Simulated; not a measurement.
# Free energy of Pt against volume

Pt in the cubic space group Fm3̄m. Phonons at six volumes (PBEsol) give the vibrational free energy that is added to the static energy. Triangles mark the minima; the curves are shifted so that they don't overlap.

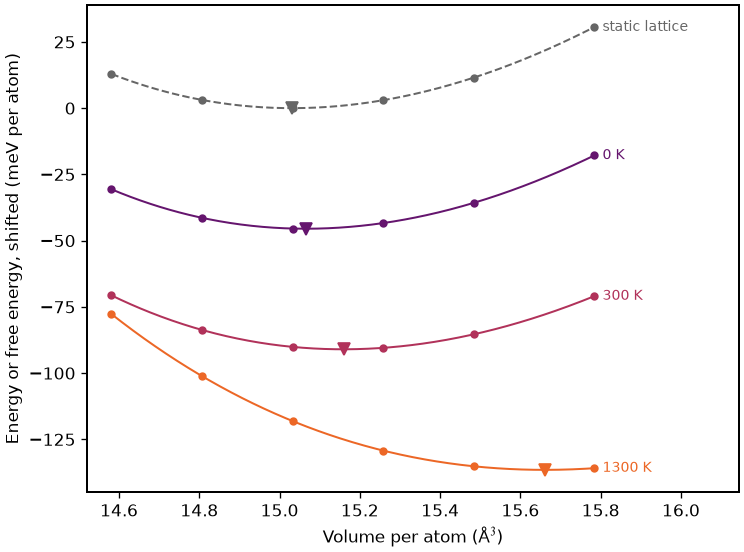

Zero-point vibrations alone move the best volume from 15.03 to 15.07 Å³ per atom, by 0.24 %. At 1300 K the minimum lies at 15.66 Å³, 3.9 % above that at 0 K. Where phonons soften on expansion, a larger volume gains entropy, and with temperature that outweighs the elastic cost.

Unless a measurement is named, the values are calculated.

The run (DFPT phonons, PBEsol, Pt, 1 atom, k-mesh 20×20×20, cutoff 420 eV, q-mesh 4×4×4) took 78 s on 8 threads of Arm Neoverse V2, shared host.
